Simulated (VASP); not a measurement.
# Fe₂P₂O₇: which moments are parallel?

Fe₂P₂O₇ (space group P1̄, No. 2). Collinear spins, LDA+U in VASP. Arrows show the moments; their direction in space is only a way to draw them. Other atoms are drawn small. Thin lines mark a cell that repeats in the calculation.

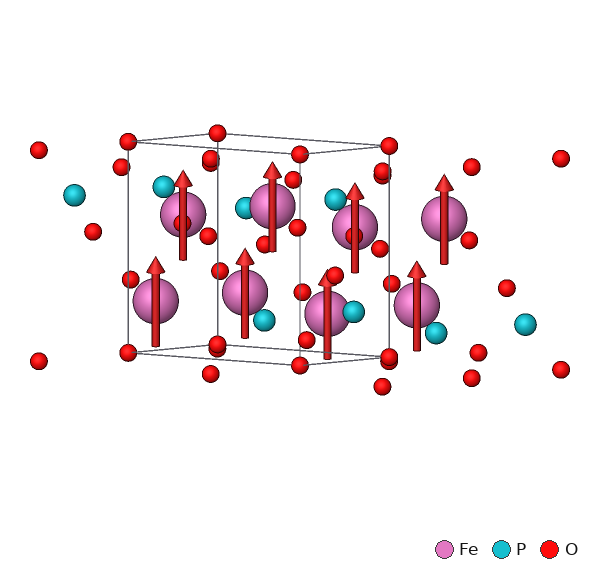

The Fe atoms carry 3.64 μB each, as VASP attributes them to the atoms. All Fe moments point the same way: the order is ferromagnetic. Whether this order is the lowest in energy takes runs of other orders to tell.

Measured cost: 1.7 min on 2 MPI ranks of Intel Xeon Platinum 8259CL at 2.50GHz (Skylake/Cascade Lake), shared host (VASP, SCF, LDA+U, spin-polarised, Fe2P2O7, 11 atoms, k-mesh 4×4×3, cutoff 480 eV).
